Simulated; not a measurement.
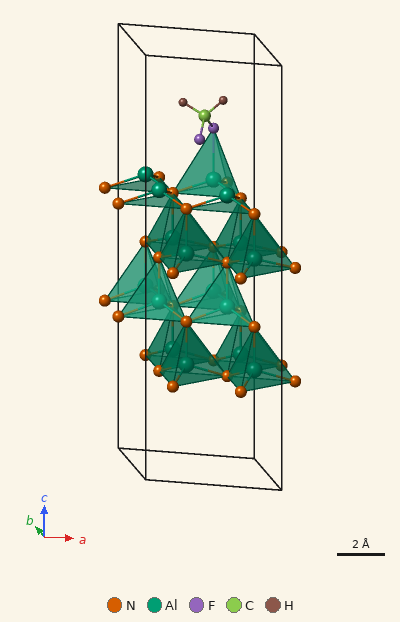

Figure 1. The input geometry (polyhedral view of the cell of the calculation, with the vacuum cut short, seen slightly off an axis; polyhedra are completed across the faces of the cell). An atom can appear more than once, as a periodic image.

## Geometry relaxation of Al16H2CN16F2 (part 1 of 3)

Al16H2CN16F2 (slab, 37 atoms in the cell), computed with DFT PBE+D3(BJ), scalar-relativistic, plane waves, PAW, no spin polarisation.

The structure derives from an entry of the Crystallography Open Database. The input holds or restrains some coordinates. Forces given for the steps count only the free coordinates. It belongs to a series of runs on one base structure; here: 1 CH2F2 a cell, tilted, over a top Al site.

## The program's output
```
Engine: dft, x86_64-unknown-linux-gnu
Pseudopotentials: kind: paw
Pseudopotential: N, paw, valence charge 5, recommended cutoff 420 eV (normal), N.paw
Pseudopotential: Al, paw, valence charge 3, recommended cutoff 420 eV (normal), Al.paw
Pseudopotential: F, paw, valence charge 7, recommended cutoff 420 eV (normal), F.paw
Pseudopotential: C, paw, valence charge 4, recommended cutoff 420 eV (normal), C.paw
Pseudopotential: H, paw, valence charge 1, recommended cutoff 420 eV (normal), H.paw
Functional definition: PBE
  parameter kappa = 0.804
  parameter beta = 0.06672455060314922
  exchange = pbe_x(kappa = kappa, mu = beta*pi^2/3)
  correlation = pbe_c(beta = beta)
Crystal: 37 atoms, lattice volume = 923.924 Å³
Basis set: ecut = 420 eV, 18111 PW (Γ), exchange–correlation on 90×90×384 points (8 copies of the dense FFT grid, shifted against one another)
Bands: 111, of which v1, the nominal top of the filled ones, is band 74 counted from 1 (73 counted from 0)
Symmetry: 1 space group operations
Space group: P1 (ITA 1), of the structure as read, at distance tolerance 9.7e-5 Å
k-points: 5 of 9 (time reversal used)
Non-local potential: N, projectors of the file, l = 0: 2, l = 1: 2, l = 2: 1
Non-local potential: Al, projectors of the file, l = 0: 2, l = 1: 2, l = 2: 1
Non-local potential: F, projectors of the file, l = 0: 2, l = 1: 2, l = 2: 1
Non-local potential: C, projectors of the file, l = 0: 2, l = 1: 2, l = 2: 1
Non-local potential: H, projectors of the file, l = 0: 2, l = 1: 1
PAW form: soft (Blöchl's): semilocal exchange-correlation on the pseudo side does not see the compensation charge
PAW one-centre angular grid: N, 110 points (default); XC on 64 Gauss nodes
PAW one-centre angular grid: Al, 110 points (default); XC on 64 Gauss nodes
PAW one-centre angular grid: F, 110 points (default); XC on 64 Gauss nodes
PAW one-centre angular grid: C, 110 points (default); XC on 64 Gauss nodes
PAW one-centre angular grid: H, 110 points (default); XC on 64 Gauss nodes
Initial density: superposition of atomic densities (neutral atoms: chi_scale 0, normalization atom), corrected by the library's trained network
Initial wavefunctions: pseudopotential atomic-orbital guess
Functional: x = pbe(κ = 0.804, μ = 0.2195149727645171), c = pbe(β = 0.06672455060314922)
SCF iter   1: F=—  HF=-16679.194811 eV  |F-HF|=—  |Δ(HF+E_count)|=         —  Δρ=1.63e-2  dr2=4.95e1  ethr=1.77e-3  p=0.623 e·Å  D=1.22e-1 V/Å  ΔV_dip=-3.36 eV  dr2_dipole=3.05e1  V_vac-E_F(+/−)=3.91/7.27 eV  ⟨swp⟩=7.8  Hψ=3024  notcnv=0  defer=117
efield: sawtooth ramp at fractional position 0.9843 (placed from the atoms, in the widest stretch of the axis that holds none; the zero of the levels goes with the place), width 0.0400; the density the first Hamiltonian is built on has a dipole p = 0.623 e·Å; the dipole correction subtracts the counter field D = 1.22e-1 V/Å, which shifts the + side's vacuum level by -3.36 eV against the − side's; the planar-averaged density in the ramp window peaks in size at 6.5e-6 e/Å³
preconditioner: auto → LDOS  [metal: Δε(μ)=0.086 eV  Ē_g=11.988 eV  σ=0.050 eV  W_gap=0.50  n_scr=106 (ndim 8)  ℏωp=14.7 eV  f_vac=0.528  D(μ)=5.97/eV (n_scr^D=8)  β→1.0]
SCF iter   2: F=—  HF=-16682.955483 eV  |F-HF|=—  |Δ(HF+E_count)|=    3.76e0  Δρ=4.57e-2  dr2=4.45e2  ethr=1.77e-3  p=1.490 e·Å  D=2.92e-1 V/Å  ΔV_dip=-8.05 eV  dr2_dipole=3.70e2  V_vac-E_F(+/−)=-0.27/7.78 eV  ⟨swp⟩=4.0  Hψ=1079  notcnv=0  defer=149  recentre
SCF iter   3: F=—  HF=-16678.578994 eV  |F-HF|=—  |Δ(HF+E_count)|=    4.38e0  Δρ=6.12e-3  dr2=5.03e0  ethr=1.77e-3  p=0.742 e·Å  D=1.45e-1 V/Å  ΔV_dip=-4.01 eV  dr2_dipole=3.63e0  V_vac-E_F(+/−)=3.43/7.43 eV  ⟨swp⟩=3.0  Hψ=1033  notcnv=0  defer=131
SCF iter   4: F=—  HF=-16678.643320 eV  |F-HF|=—  |Δ(HF+E_count)|=   6.43e-2  Δρ=1.03e-2  dr2=1.77e1  ethr=1.77e-3  p=0.683 e·Å  D=1.34e-1 V/Å  ΔV_dip=-3.69 eV  dr2_dipole=1.17e1  V_vac-E_F(+/−)=3.76/7.45 eV  ⟨swp⟩=1.8  Hψ=648  notcnv=0  defer=136  recentre
SCF iter   5: F=—  HF=-16678.428330 eV  |F-HF|=—  |Δ(HF+E_count)|=   2.15e-1  Δρ=4.43e-3  dr2=2.01e0  ethr=1.77e-3  p=0.792 e·Å  D=1.55e-1 V/Å  ΔV_dip=-4.28 eV  dr2_dipole=1.52e0  V_vac-E_F(+/−)=3.19/7.47 eV  ⟨swp⟩=1.8  Hψ=409  notcnv=0  defer=136
SCF iter   6: F=—  HF=-16678.297782 eV  |F-HF|=—  |Δ(HF+E_count)|=   1.31e-1  Δρ=2.64e-3  dr2=3.41e-1  ethr=1.36e-3  p=0.863 e·Å  D=1.69e-1 V/Å  ΔV_dip=-4.66 eV  dr2_dipole=2.53e-1  V_vac-E_F(+/−)=2.86/7.52 eV  ⟨swp⟩=2.0  Hψ=652  notcnv=0  defer=153
SCF iter   7: F=—  HF=-16678.250663 eV  |F-HF|=—  |Δ(HF+E_count)|=   4.71e-2  Δρ=2.03e-3  dr2=1.40e-1  ethr=2.30e-4  p=0.964 e·Å  D=1.89e-1 V/Å  ΔV_dip=-5.21 eV  dr2_dipole=1.03e-1  V_vac-E_F(+/−)=2.35/7.56 eV  ⟨swp⟩=3.0  Hψ=734  notcnv=0  defer=157
SCF iter   8: F=—  HF=-16678.256738 eV  |F-HF|=—  |Δ(HF+E_count)|=   6.07e-3  Δρ=1.90e-3  dr2=4.22e-1  ethr=9.44e-5  p=1.083 e·Å  D=2.12e-1 V/Å  ΔV_dip=-5.85 eV  dr2_dipole=1.98e-1  V_vac-E_F(+/−)=1.73/7.59 eV  ⟨swp⟩=3.0  Hψ=855  notcnv=0  defer=151  recentre
SCF iter   9: F=—  HF=-16678.321794 eV  |F-HF|=—  |Δ(HF+E_count)|=   6.51e-2  Δρ=4.22e-3  dr2=2.31e0  ethr=9.44e-5  p=0.993 e·Å  D=1.94e-1 V/Å  ΔV_dip=-5.36 eV  dr2_dipole=1.46e0  V_vac-E_F(+/−)=2.23/7.59 eV  ⟨swp⟩=3.2  Hψ=812  notcnv=0  defer=151
SCF iter  10: F=—  HF=-16678.280531 eV  |F-HF|=—  |Δ(HF+E_count)|=   4.13e-2  Δρ=2.89e-3  dr2=9.21e-1  ethr=9.44e-5  p=1.073 e·Å  D=2.10e-1 V/Å  ΔV_dip=-5.80 eV  dr2_dipole=5.28e-1  V_vac-E_F(+/−)=1.84/7.63 eV  ⟨swp⟩=2.0  Hψ=803  notcnv=0  defer=157
SCF iter  11: F=—  HF=-16678.259094 eV  |F-HF|=—  |Δ(HF+E_count)|=   2.14e-2  Δρ=1.77e-3  dr2=2.76e-1  ethr=9.44e-5  p=1.103 e·Å  D=2.16e-1 V/Å  ΔV_dip=-5.96 eV  dr2_dipole=1.48e-1  V_vac-E_F(+/−)=1.68/7.64 eV  ⟨swp⟩=2.0  Hψ=496  notcnv=0  defer=157
SCF iter  12: F=—  HF=-16678.255442 eV  |F-HF|=—  |Δ(HF+E_count)|=   3.65e-3  Δρ=7.47e-4  dr2=6.61e-2  ethr=9.44e-5  p=1.127 e·Å  D=2.21e-1 V/Å  ΔV_dip=-6.09 eV  dr2_dipole=3.13e-2  V_vac-E_F(+/−)=1.57/7.66 eV  ⟨swp⟩=2.0  Hψ=437  notcnv=0  defer=157
SCF iter  13: F=—  HF=-16678.253656 eV  |F-HF|=—  |Δ(HF+E_count)|=   1.79e-3  Δρ=8.99e-4  dr2=2.59e-2  ethr=4.46e-5  p=1.112 e·Å  D=2.18e-1 V/Å  ΔV_dip=-6.01 eV  dr2_dipole=1.10e-2  V_vac-E_F(+/−)=1.65/7.66 eV  ⟨swp⟩=2.2  Hψ=679  notcnv=0  defer=151
SCF iter  14: F=—  HF=-16678.252913 eV  |F-HF|=—  |Δ(HF+E_count)|=   7.43e-4  Δρ=7.75e-4  dr2=3.18e-2  ethr=1.75e-5  p=1.113 e·Å  D=2.18e-1 V/Å  ΔV_dip=-6.01 eV  dr2_dipole=1.60e-2  V_vac-E_F(+/−)=1.65/7.67 eV  ⟨swp⟩=1.2  Hψ=467  notcnv=0  defer=151
SCF iter  15: F=—  HF=-16678.252533 eV  |F-HF|=—  |Δ(HF+E_count)|=   3.80e-4  Δρ=3.73e-4  dr2=2.64e-3  ethr=1.75e-5  p=1.117 e·Å  D=2.19e-1 V/Å  ΔV_dip=-6.03 eV  dr2_dipole=4.61e-4  V_vac-E_F(+/−)=1.64/7.68 eV  ⟨swp⟩=1.0  Hψ=433  notcnv=0  defer=151
SCF iter  16: F=—  HF=-16678.252564 eV  |F-HF|=—  |Δ(HF+E_count)|=   3.03e-5  Δρ=1.51e-4  dr2=3.04e-3  ethr=1.78e-6  p=1.118 e·Å  D=2.19e-1 V/Å  ΔV_dip=-6.04 eV  dr2_dipole=1.59e-3  V_vac-E_F(+/−)=1.64/7.68 eV  ⟨swp⟩=2.0  Hψ=678  notcnv=0  defer=151
SCF iter  17: F=—  HF=-16678.252634 eV  |F-HF|=—  |Δ(HF+E_count)|=   7.03e-5  Δρ=1.38e-4  dr2=2.40e-4  ethr=1.78e-6  p=1.117 e·Å  D=2.19e-1 V/Å  ΔV_dip=-6.03 eV  dr2_dipole=1.08e-5  V_vac-E_F(+/−)=1.65/7.68 eV  ⟨swp⟩=1.4  Hψ=409  notcnv=0  defer=151
SCF iter  18: F=—  HF=-16678.252665 eV  |F-HF|=—  |Δ(HF+E_count)|=   3.07e-5  Δρ=1.57e-4  dr2=8.60e-4  ethr=1.62e-7  p=1.115 e·Å  D=2.18e-1 V/Å  ΔV_dip=-6.03 eV  dr2_dipole=4.15e-4  V_vac-E_F(+/−)=1.65/7.68 eV  ⟨swp⟩=2.2  Hψ=628  notcnv=0  defer=151
SCF iter  19: F=—  HF=-16678.252677 eV  |F-HF|=—  |Δ(HF+E_count)|=   1.20e-5  Δρ=1.02e-4  dr2=2.48e-4  ethr=1.62e-7  p=1.116 e·Å  D=2.18e-1 V/Å  ΔV_dip=-6.03 eV  dr2_dipole=9.85e-5  V_vac-E_F(+/−)=1.65/7.68 eV  ⟨swp⟩=1.4  Hψ=408  notcnv=0  defer=151
SCF iter  20: F=-16678.252701 eV  HF=-16678.252704 eV  |F-HF|=3.32e-6  |Δ(HF+E_count)|=   2.75e-5  Δρ=3.08e-5  dr2=1.37e-5  ethr=2.70e-8  p=1.116 e·Å  D=2.18e-1 V/Å  ΔV_dip=-6.03 eV  dr2_dipole=1.54e-6  V_vac-E_F(+/−)=1.65/7.68 eV  ⟨swp⟩=37.0  Hψ=8271  notcnv=0
SCF 1 converged in 20 iterations: F = -16678.252701 eV  dr2 = 1.37e-5
  greatest PAW one-centre occupation: 0.935 electrons in one spin orbital (limit 2), on the F atom at site 32 (counted from 0), in its partial waves of l = 0
relax step   1: F+E_penalty+E_count = -16678.25270102 eV  Δ(F+E_penalty+E_count) = +0.000e0 eV  max|allowed force component| = 1.609e0 eV/Å  Δτ_max = 0.0000 Å  (20 SCF iters, dr2 threshold 4.00e-5 eV, accepted)
Initial density: handed on by an earlier stage of this run
Initial wavefunctions: those handed on with the density
iter 1 solved again at ethr=4.28e-4 eV; its pass at ethr=3.10e-3 eV (dr2=6.33e-1 eV) is discarded
SCF iter   1: F=—  HF=-16678.585337 eV  |F-HF|=—  |Δ(HF+E_count)|=         —  Δρ=1.33e-2  dr2=6.35e-1  ethr=4.28e-4  p=1.116 e·Å  D=2.18e-1 V/Å  ΔV_dip=-6.03 eV  dr2_dipole=7.90e-2  V_vac-E_F(+/−)=1.65/7.68 eV  ⟨swp⟩=1.0  Hψ=2296  notcnv=0  defer=150
efield: sawtooth ramp at fractional position 0.9843 (handed on by an earlier solve), width 0.0400; the density the first Hamiltonian is built on has a dipole p = 1.116 e·Å; the dipole correction subtracts the counter field D = 2.18e-1 V/Å, which shifts the + side's vacuum level by -6.03 eV against the − side's; the planar-averaged density in the ramp window peaks in size at 7.9e-7 e/Å³
preconditioner: auto → LDOS  [metal: Δε(μ)=0.003 eV  Ē_g=11.581 eV  σ=0.050 eV  W_gap=0.04  n_scr=106 (ndim 8)  ℏωp=14.7 eV  f_vac=0.522  D(μ)=36.98/eV (n_scr^D=304)  β→1.0]
SCF iter   2: F=—  HF=-16678.530306 eV  |F-HF|=—  |Δ(HF+E_count)|=   5.50e-2  Δρ=4.33e-3  dr2=1.67e-1  ethr=4.28e-4  p=1.117 e·Å  D=2.19e-1 V/Å  ΔV_dip=-6.04 eV  dr2_dipole=3.47e-2  V_vac-E_F(+/−)=1.64/7.67 eV  ⟨swp⟩=3.0  Hψ=817  notcnv=0  defer=150
SCF iter   3: F=—  HF=-16678.510965 eV  |F-HF|=—  |Δ(HF+E_count)|=   1.93e-2  Δρ=1.78e-3  dr2=2.21e-2  ethr=1.13e-4  p=1.107 e·Å  D=2.17e-1 V/Å  ΔV_dip=-5.98 eV  dr2_dipole=1.84e-3  V_vac-E_F(+/−)=1.69/7.68 eV  ⟨swp⟩=2.8  Hψ=1054  notcnv=0  defer=155
SCF iter   4: F=—  HF=-16678.505964 eV  |F-HF|=—  |Δ(HF+E_count)|=   5.00e-3  Δρ=6.82e-4  dr2=7.14e-3  ethr=1.49e-5  p=1.109 e·Å  D=2.17e-1 V/Å  ΔV_dip=-5.99 eV  dr2_dipole=2.38e-3  V_vac-E_F(+/−)=1.68/7.68 eV  ⟨swp⟩=3.0  Hψ=858  notcnv=0  defer=155
SCF iter   5: F=—  HF=-16678.505963 eV  |F-HF|=—  |Δ(HF+E_count)|=   4.41e-7  Δρ=2.54e-4  dr2=1.12e-3  ethr=4.82e-6  p=1.110 e·Å  D=2.17e-1 V/Å  ΔV_dip=-6.00 eV  dr2_dipole=3.09e-4  V_vac-E_F(+/−)=1.68/7.68 eV  ⟨swp⟩=2.0  Hψ=807  notcnv=0  defer=155
SCF iter   6: F=—  HF=-16678.506059 eV  |F-HF|=—  |Δ(HF+E_count)|=   9.60e-5  Δρ=9.31e-5  dr2=1.24e-4  ethr=7.56e-7  p=1.109 e·Å  D=2.17e-1 V/Å  ΔV_dip=-5.99 eV  dr2_dipole=2.18e-6  V_vac-E_F(+/−)=1.68/7.68 eV  ⟨swp⟩=2.0  Hψ=725  notcnv=0  defer=155
SCF iter   7: F=-16678.506115 eV  HF=-16678.506117 eV  |F-HF|=1.99e-6  |Δ(HF+E_count)|=   5.74e-5  Δρ=6.63e-5  dr2=7.51e-5  ethr=6.76e-8  p=1.109 e·Å  D=2.17e-1 V/Å  ΔV_dip=-5.99 eV  dr2_dipole=2.18e-6  V_vac-E_F(+/−)=1.68/7.68 eV  ⟨swp⟩=26.8  Hψ=6751  notcnv=0
SCF 2 converged in 7 iterations: F = -16678.506115 eV  dr2 = 7.51e-5
  greatest PAW one-centre occupation: 0.934 electrons in one spin orbital (limit 2), on the F atom at site 32 (counted from 0), in its partial waves of l = 0
relax step   2: F+E_penalty+E_count = -16678.50611463 eV  Δ(F+E_penalty+E_count) = -2.534e-1 eV  max|allowed force component| = 6.808e-1 eV/Å  Δτ_max = 0.1805 Å  (7 SCF iters, dr2 threshold 1.00e-4 eV, accepted)
[... from here on the SCF iterations and repeated set-up lines of each step are left out, up to the last step ...]
SCF 3 converged in 12 iterations: F = -16678.727635 eV  dr2 = 1.95e-5
relax step   3: F+E_penalty+E_count = -16678.72763477 eV  Δ(F+E_penalty+E_count) = -2.215e-1 eV  max|allowed force component| = 4.693e-1 eV/Å  Δτ_max = 0.1945 Å  (12 SCF iters, dr2 threshold 2.90e-5 eV, accepted)
SCF 4 converged in 21 iterations: F = -16678.782407 eV  dr2 = 2.17e-5
relax step   4: F+E_penalty+E_count = -16678.78240717 eV  Δ(F+E_penalty+E_count) = -5.477e-2 eV  max|allowed force component| = 5.845e-1 eV/Å  Δτ_max = 0.1946 Å  (21 SCF iters, dr2 threshold 3.94e-5 eV, accepted)
SCF 5 converged in 9 iterations: F = -16678.805148 eV  dr2 = 2.47e-5
relax step   5: F+E_penalty+E_count = -16678.80514820 eV  Δ(F+E_penalty+E_count) = -2.274e-2 eV  max|allowed force component| = 2.903e-1 eV/Å  Δτ_max = 0.1084 Å  (9 SCF iters, dr2 threshold 1.00e-4 eV, accepted)
SCF 6 converged in 9 iterations: F = -16678.814231 eV  dr2 = 9.52e-6
relax step   6: F+E_penalty+E_count = -16678.81423059 eV  Δ(F+E_penalty+E_count) = -9.082e-3 eV  max|allowed force component| = 7.894e-2 eV/Å  Δτ_max = 0.1158 Å  (9 SCF iters, dr2 threshold 2.08e-5 eV, accepted)
SCF 7 converged in 15 iterations: F = -16678.821826 eV  dr2 = 5.01e-8
relax step   7: F+E_penalty+E_count = -16678.82182650 eV  Δ(F+E_penalty+E_count) = -7.596e-3 eV  max|allowed force component| = 2.937e-1 eV/Å  Δτ_max = 0.1950 Å  (15 SCF iters, accepted)
SCF 8 converged in 7 iterations: F = -16678.825901 eV  dr2 = 1.85e-6
relax step   8: F+E_penalty+E_count = -16678.82590141 eV  Δ(F+E_penalty+E_count) = -4.075e-3 eV  max|allowed force component| = 4.008e-1 eV/Å  Δτ_max = 0.1797 Å  (7 SCF iters, dr2 threshold 6.38e-6 eV, accepted)
SCF 9 converged in 5 iterations: F = -16678.833200 eV  dr2 = 3.13e-5
relax step   9: F+E_penalty+E_count = -16678.83320032 eV  Δ(F+E_penalty+E_count) = -7.299e-3 eV  max|allowed force component| = 2.453e-1 eV/Å  Δτ_max = 0.0592 Å  (5 SCF iters, dr2 threshold 1.00e-4 eV, accepted)
SCF 10 converged in 7 iterations: F = -16678.840665 eV  dr2 = 2.02e-5
relax step  10: F+E_penalty+E_count = -16678.84066546 eV  Δ(F+E_penalty+E_count) = -7.465e-3 eV  max|allowed force component| = 9.773e-2 eV/Å  Δτ_max = 0.0718 Å  (7 SCF iters, dr2 threshold 2.25e-5 eV, accepted)
SCF 11 converged in 16 iterations: F = -16678.846168 eV  dr2 = 9.84e-8
relax step  11: F+E_penalty+E_count = -16678.84616808 eV  Δ(F+E_penalty+E_count) = -5.503e-3 eV  max|allowed force component| = 1.549e-1 eV/Å  Δτ_max = 0.1078 Å  (16 SCF iters, accepted)
SCF 12 converged in 9 iterations: F = -16678.851567 eV  dr2 = 2.23e-6
relax step  12: F+E_penalty+E_count = -16678.85156663 eV  Δ(F+E_penalty+E_count) = -5.399e-3 eV  max|allowed force component| = 1.564e-1 eV/Å  Δτ_max = 0.0752 Å  (9 SCF iters, dr2 threshold 3.81e-6 eV, accepted)
SCF 13 converged in 6 iterations: F = -16678.856291 eV  dr2 = 1.03e-5
relax step  13: F+E_penalty+E_count = -16678.85629129 eV  Δ(F+E_penalty+E_count) = -4.725e-3 eV  max|allowed force component| = 1.766e-1 eV/Å  Δτ_max = 0.0864 Å  (6 SCF iters, dr2 threshold 2.45e-5 eV, accepted)
SCF 14 converged in 6 iterations: F = -16678.859554 eV  dr2 = 1.06e-5
relax step  14: F+E_penalty+E_count = -16678.85955404 eV  Δ(F+E_penalty+E_count) = -3.263e-3 eV  max|allowed force component| = 2.113e-1 eV/Å  Δτ_max = 0.0987 Å  (6 SCF iters, dr2 threshold 3.12e-5 eV, accepted)
SCF 15 converged in 6 iterations: F = -16678.861689 eV  dr2 = 1.08e-5
relax step  15: F+E_penalty+E_count = -16678.86168862 eV  Δ(F+E_penalty+E_count) = -2.135e-3 eV  max|allowed force component| = 1.407e-1 eV/Å  Δτ_max = 0.0548 Å  (6 SCF iters, dr2 threshold 4.46e-5 eV, accepted)
SCF 16 converged in 10 iterations: F = -16678.863303 eV  dr2 = 4.12e-6
relax step  16: F+E_penalty+E_count = -16678.86330279 eV  Δ(F+E_penalty+E_count) = -1.614e-3 eV  max|allowed force component| = 6.837e-2 eV/Å  Δτ_max = 0.1143 Å  (10 SCF iters, dr2 threshold 8.78e-6 eV, accepted)
SCF 17 converged in 10 iterations: F = -16678.864034 eV  dr2 = 4.26e-8
relax step  17: F+E_penalty+E_count = -16678.86403429 eV  Δ(F+E_penalty+E_count) = -7.315e-4 eV  max|allowed force component| = 4.883e-2 eV/Å  Δτ_max = 0.0375 Å  (10 SCF iters, accepted)
SCF 18 converged in 12 iterations: F = -16678.864788 eV  dr2 = 7.37e-8
relax step  18: F+E_penalty+E_count = -16678.86478825 eV  Δ(F+E_penalty+E_count) = -7.540e-4 eV  max|allowed force component| = 8.571e-2 eV/Å  Δτ_max = 0.0777 Å  (12 SCF iters, accepted)
SCF 19 converged in 5 iterations: F = -16678.865245 eV  dr2 = 3.14e-6
relax step  19: F+E_penalty+E_count = -16678.86524526 eV  Δ(F+E_penalty+E_count) = -4.570e-4 eV  max|allowed force component| = 3.273e-2 eV/Å  Δτ_max = 0.0217 Å  (5 SCF iters, dr2 threshold 3.75e-6 eV, accepted)
iter 1 solved again at ethr=2.29e-9 eV; its pass at ethr=3.10e-3 eV (dr2=3.39e-6 eV) is discarded
```

The PBE+D3(BJ) relaxation behind this (37 atoms in its input) took 9.8 min of wall time on 4 threads of Intel Xeon Platinum 8259CL (Skylake/Cascade Lake), with a peak memory of 2.5 GiB. Command: `dft run input.yaml --threads 4 --pin off --max-ram 10240MiB --backend cpu --events-out ev --progress --plain --runs-dir out`. The host was shared, so the time is rough. The program was a development build.
